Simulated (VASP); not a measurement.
# C: what the fields show

```yaml
crystal:
  lattice:
    - [2.51156, 0.00000, 0.00000]
    - [-1.25578, 2.17508, 0.00000]
    - [0.00000, 0.00000, 4.18035]
  atoms:
    - { symbol: C, position: [0.33333, 0.66667, 0.06273] }
    - { symbol: C, position: [0.66667, 0.33333, 0.56273] }
    - { symbol: C, position: [0.33333, 0.66667, 0.43727] }
    - { symbol: C, position: [0.66667, 0.33333, 0.93727] }
```

Space group P6₃/mmc.

Method: VASP, VASP Kohn-Sham DFT of a periodic cell, PBE, VASP PAW PBE potentials, recommended.

Core electrons are frozen (PAW), and the valence fields are smoothed inside the atomic spheres.

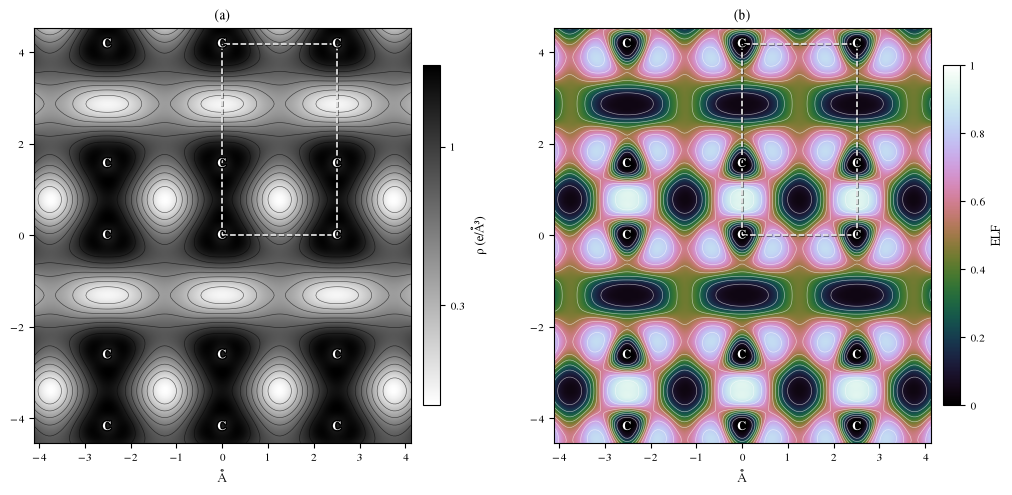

Figure 1. (a) valence charge density (pseudo); (b) ELF on the (010) plane of the conventional cell.

What do the fields say about this system?

- Atoms in the plane: C.
- Atoms just off the plane (C, 0.7 Å away) can leave unmarked features too.
- C–C (1.57 Å): the density is about 1.6 e/Å³ at the midpoint; the ELF peaks at about 0.95 between the atoms, as expected for a covalent bond.
- Between the atoms the lowest density in this plane is 0.14 e/Å³.

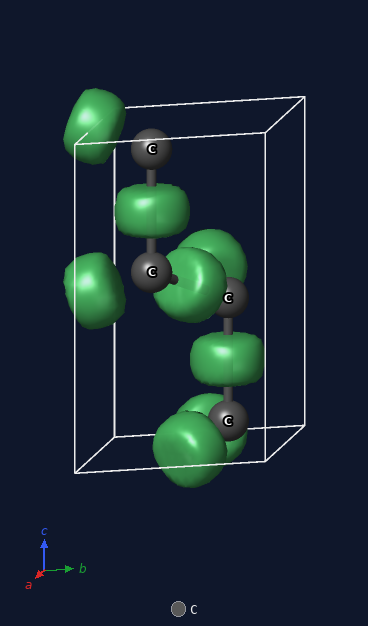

Figure 2. Isosurface of the electron localisation function at 0.75 (green), seen slightly off an axis. Core shells and regions of very low density are left out. Sticks mark near contacts.

Identify the bonds, lone pairs and shells in this picture.

The surface consists of eight regions between bonded C–C atoms (shared pairs), counted in one cell of 4 atoms. Regions shared between cells count once. Profiles from the grid: C–C (1.54 Å): the ELF peaks at about 0.95 between the atoms, as expected for a shared electron pair.

Does the calculation make it a metal, or give it a gap?

It is gapped, with a Kohn–Sham gap of 3.3 eV on the k-point mesh, an upper bound to the gap of this method.

Cost: the PBE single point behind this (4 atoms in its input) took 43 s (wall time) on one MPI rank of Intel Xeon Platinum 8488C (Sapphire Rapids). Launch command: `mpirun -np 1 vasp_std > vasp.out`. The host was shared with other jobs, which can slow a run.
